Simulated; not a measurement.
The crystal is Te2Mo (layers cut from the bulk crystal).

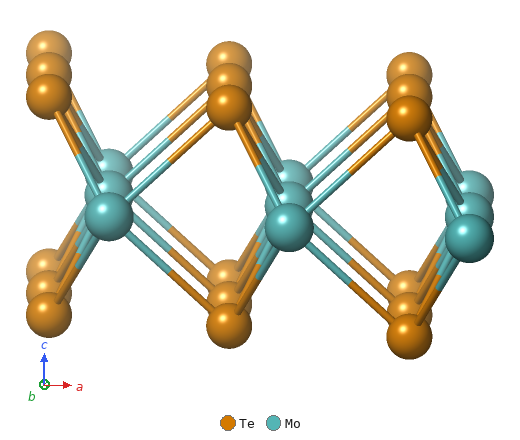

The structure (tellurium orange, molybdenum teal). 3×3×1 cells are drawn.

The cell holds 3 atoms: 2 Te and 1 Mo. Its edges and angles: a = 3.444 Å, b = 3.444 Å, c = 30.500 Å, α = 90.0°, β = 90.0°, γ = 120.0°. It derives from Te2Mo. Vacuum lies along c.

```xyz
3
Lattice="3.4444 0.0000 0.0000 -1.7222 2.9829 0.0000 0.0000 0.0000 30.5000" Properties=species:S:1:pos:R:3
Te    0.0000    1.9886   13.4344
Mo    1.7222    0.9943   15.2500
Te    0.0000    1.9886   17.0656
```

The structure was relaxed with PBEsol-D3(BJ). At the settings of the band run the largest force is still 0.09 eV/Å. The runs that relaxed it are not among those shown. Spin-orbit coupling is left out unless a run names it.

Gaps computed with an electronic-structure code without a self-energy: PBEsol 1.21 eV, PBEsol+SOC 1.09 eV and HSE06 1.65 eV.

Estimate the G0W0@PBEsol gap with 6×6×1 mesh, 416 empty bands, screening to 70 eV, PAW set soft_1 files.

About 1.62 eV: on its mesh the run moves the gap from 1.27 eV by +0.41 eV, and the mesh misses the edges by 0.06 eV. Among the scalar-relativistic levels given, HSE06 is nearest (+0.03 eV). Spin-orbit coupling is not in that value; its −0.12 eV at the PBEsol level would bring it to about 1.50 eV. Bands and cutoff are finite, so the gap is not at the basis limit. The miss can reach some tenths of an eV and take either sign; the mesh is an error of its own. The mesh in the plane is coarse for a sheet; gap and any exciton binding can still move on denser ones. The many-body steps are scalar-relativistic: spin-orbit coupling is not in them.

Measured cost of this study's runs, whether or not they are used above (Te2Mo, 3 atoms, k-mesh 6×6×1, cutoff 420 eV), all on 1 × NVIDIA H100 80GB HBM3 (shared by up to 6 runs) with 2 threads of AMD EPYC 7R13 (Zen 3), shared host:

| run | level | empty bands | screening cutoff | frequencies | wall time |
| --- | --- | --- | --- | --- | --- |
| SCF and bands | PBEsol | – | – | – | 7.8 s |
| G0W0 | PBEsol | 416 | 70 eV | contour deformation | 17 s |
| SCF and bands | HSE06 | – | – | – | 18 s |
| SCF and bands | PBEsol, spin-orbit | – | – | – | 6.5 s |

[Paths, hosts, dates, memory and timing lines, banners, echoed tables and standing remarks are left out of the program output.]

[Logs are printed without paths, hosts, clocks, repeated set-up lines and the standing remarks that a program may print on its own settings, such as how far it seeks lower states.]

[Runs of the session that timed out or met a known fault of the program may be left out.]

[Cells called generated may have been cut or substituted from an entry of the Crystallography Open Database or the Materials Project.]

[Hosts, paths, dates, database ids (printed as entryN), source tags and the programs' standing remarks are cut or masked in the printed files.]
